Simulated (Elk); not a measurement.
# Real and imaginary parts of ε for AgCl

AgCl in the cubic space group Fm3̄m, a = 5.545 Å. The run used PBEsol in Elk, from independent transitions between the bands, on a mesh of 15 × 15 × 15 k-points, with Lorentzian lines of 0.20 eV full width, widened afterwards by a Gaussian of 0.39 eV to dampen the ripples of the k-mesh.

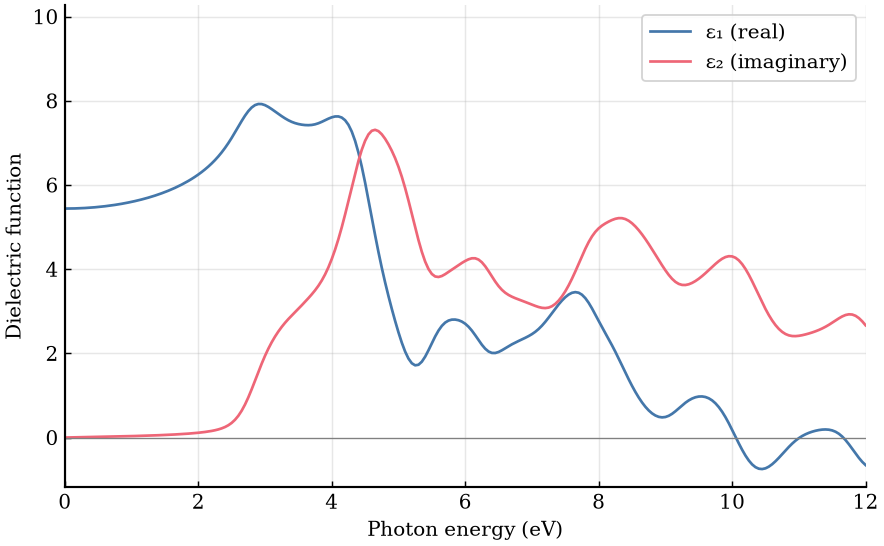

The curve of ε₁ starts from ε∞ = 5.44, which gives a refractive index of 2.33 for light well below the gap. ε₂ is largest at 4.7 eV, where it reaches 7.31, with further clear peaks at 6.1, 8.3 and 10.0 eV. ε₁ first turns negative at 10.1 eV. The smallest vertical gap on the mesh is 2.85 eV.

Weak waves in the curves can still stem from the k-mesh. The attraction between electron and hole is left out; it would move strength to lower energies. Local fields are left out too. The smallest gap of all, 0.71 eV on the mesh, is indirect; the weak absorption that sets in there needs phonons and is missing here. PBEsol as a rule gives too small gaps, so direct absorption probably starts at a higher energy in the real crystal.

Values given without a source come from calculations.

Measured cost of this study's runs, whether or not they are used above (Elk, PBEsol, LAPW, AgCl, 2 atoms, k-mesh 15×15×15), all on 4 threads of Intel Xeon Platinum 8488C (Sapphire Rapids), shared host:

| run | wall time |
| --- | --- |
| SCF | 11 s |
| independent-particle spectrum | 8.2 s |

Each time is that of one step. Some steps read the files of earlier runs, which need not all be listed here.
